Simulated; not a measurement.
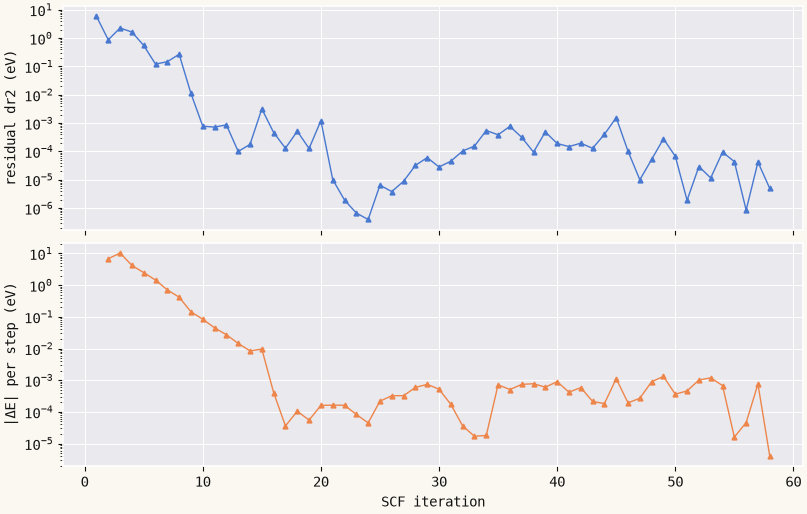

The plot shows the SCF iterations of a calculation: density residual dr2, step-to-step change of the Harris–Foulkes energy.

The run: Gd (P6_3/mmc, 6 atoms in the cell), by the program, DFT, LDA, PAW, plane waves, scalar-relativistic; cutoff 420 eV, 4×4×3 k-mesh, Fermi–Dirac smearing of 0.05 eV, non-collinear spins.
Setting under test: moments in random directions.

How did this run end?

Answer. It was still iterating, at step 58, when the time limit ended it. The residual wanders between about 9 × 10⁻⁷ and 1.6 × 10⁻³ over the last 15 steps, with no lasting fall. After iteration 44 the program gave up density mixing and went on by direct minimisation of the free energy. The program keeps the magnetisation out of the quasi-Newton mixer until iteration 13 and then restarts the mixer with it.

What is the residual at the start and at the end?

Answer. It starts near 6 and ends near 5 × 10⁻⁶ eV.

Cost: the run behind this (6 atoms in its input) was stopped at its time limit after 15 min of wall time on 4 threads of Intel Xeon 6975P-C (Granite Rapids), with a peak memory of 4.6 GiB. The host was shared, and the program was a development build.
